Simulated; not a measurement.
Single-point calculation of C2H4BI (charge −2)

C2H4BI, charge −2, computed with UKS B3LYP/def2-SVPD.

Some settings of this run were made unusual or wrong on purpose. The geometry comes from this level: PBE0-D4/def2-TZVP.

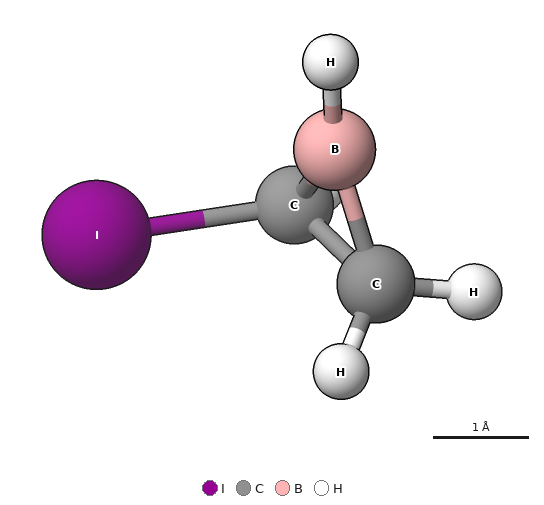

Figure 1. The input geometry (ball-and-stick view, seen at a tilt).

## Input
```yaml
crystal:
  periodic: [false, false, false]
  atoms:
    - {symbol: I, position_ang: [-2.150389, -0.817932, 0.631459]}
    - {symbol: C, position_ang: [-0.622164, 0.369931, -0.249917]}
    - {symbol: B, position_ang: [0.441536, 0.367450, 0.828117]}
    - {symbol: C, position_ang: [0.670753, -0.408164, -0.471644]}
    - {symbol: H, position_ang: [-1.020340, 1.105145, -0.934184]}
    - {symbol: H, position_ang: [0.768106, 0.729506, 1.904792]}
    - {symbol: H, position_ang: [1.331122, 0.085049, -1.187312]}
    - {symbol: H, position_ang: [0.673676, -1.488186, -0.577212]}
basis:
  gaussian: {orbitals: def2-SVPD}
total_charge: -2
magnetization: {spin_polarized: true, initial_magnetization: 0}
hamiltonian: {xc: {name: B3LYP}}
output: {forces: true}
```

Command:
```bash
dft run in.yaml --threads 2 --pin off --events-out ev --progress --plain --max-ram 4352MiB
```

## The program's output
```
Functional definition: B3LYP
  name "B3LYP"
  cite "Stephens, Devlin, Chabalowski & Frisch, J. Phys. Chem. 98, 11623 (1994) doi:10.1021/j100096a001"
  cite "Becke, Phys. Rev. A 38, 3098 (1988) doi:10.1103/PhysRevA.38.3098"
  cite "Lee, Yang & Parr, Phys. Rev. B 37, 785 (1988) doi:10.1103/PhysRevB.37.785"
  cite "Vosko, Wilk & Nusair, Can. J. Phys. 58, 1200 (1980) doi:10.1139/p80-159"
  parameter a0 = 0.2
  parameter ax = 0.72
  parameter ac = 0.81
  exchange = (1 - a0 - ax)*slater_x + ax*b88_x + a0*exact_x
  correlation = (1 - ac)*vwn_rpa_c + ac*lyp_c
1361 factors; integrals over basis functions are off by at most 8.9e-4 eV
mean field evaluation 1: about -10902.0728 eV, gradient 3.1e1 eV
mean field evaluation 2: about -10889.8631 eV, gradient 5.6e1 eV
mean field evaluation 4: about -10910.6874 eV, gradient 6.9e0 eV
mean field evaluation 8: about -10911.0599 eV, gradient 5.6e-1 eV
mean field evaluation 16: about -10911.1406 eV, gradient 2.4e-3 eV
mean field evaluation 32: about -10911.2928 eV, gradient 2.4e-4 eV
mean field evaluation 64: about -10911.2928 eV, gradient 2.1e-3 eV
mean field evaluation 96: about -10910.3898 eV, gradient 2.0e0 eV
a density is far from that of the atoms, so the factors are made again for it
1383 factors; integrals over basis functions are off by at most 8.9e-4 eV
mean field -10911.29277912 eV, -400.9826136930 hartree, gradient 2.2e-5 eV, S^2 0.794752; 0 other end points of the search recorded, 0 dependent functions left out
the calculation of the forces begins
reference -10911.29301129 eV, -400.9826222248 hartree; 24, 24 occupied and 103, 103 virtual orbitals, 1383 factors
Total energy: -10911.29301129 eV, -400.9826222248 hartree
Atom 0 at    -2.150389    -0.817932     0.631459 Å, force    -2.805431    -1.689283     0.597507 eV/Å
Atom 1 at    -0.622164     0.369931    -0.249917 Å, force     1.889474     0.622580     0.553079 eV/Å
Atom 2 at     0.441536     0.367450     0.828117 Å, force     0.473524     1.506165    -0.051176 eV/Å
Atom 3 at     0.670753    -0.408164    -0.471644 Å, force     0.483631     0.321214    -0.454077 eV/Å
Atom 4 at    -1.020340     1.105145    -0.934184 Å, force    -0.252063     0.206843    -0.342829 eV/Å
Atom 5 at     0.768106     0.729506     1.904792 Å, force     0.046134    -0.081408     0.452368 eV/Å
Atom 6 at     1.331122     0.085049    -1.187312 Å, force     0.436701    -0.133886    -0.533037 eV/Å
Atom 7 at     0.673676    -1.488186    -0.577212 Å, force    -0.271970    -0.752224    -0.221835 eV/Å
Dipole moment:     0.857106     0.570076    -0.920305 e Å
```

## Outcome

| quantity | value |
| --- | --- |
| outcome | converged |
| total energy | −10911.2930 eV |
| ⟨S²⟩ | 0.795 |
| SCF solution under orbital rotations | stable |
| largest force (length of the vector) | 3.329 eV/Å |
| hardware | 2 threads of Arm Neoverse V2, 23 GiB of memory available, shared host |
| wall time | 29 s (CPU time 55 s) |
| peak memory | 0.55 GiB |

This input holds a deliberate fault: charge. The program still converged, but the numbers can't be taken as results for the intended system. ⟨S²⟩ is 0.79 against 0.00 for a pure state: the solution is spin-contaminated.
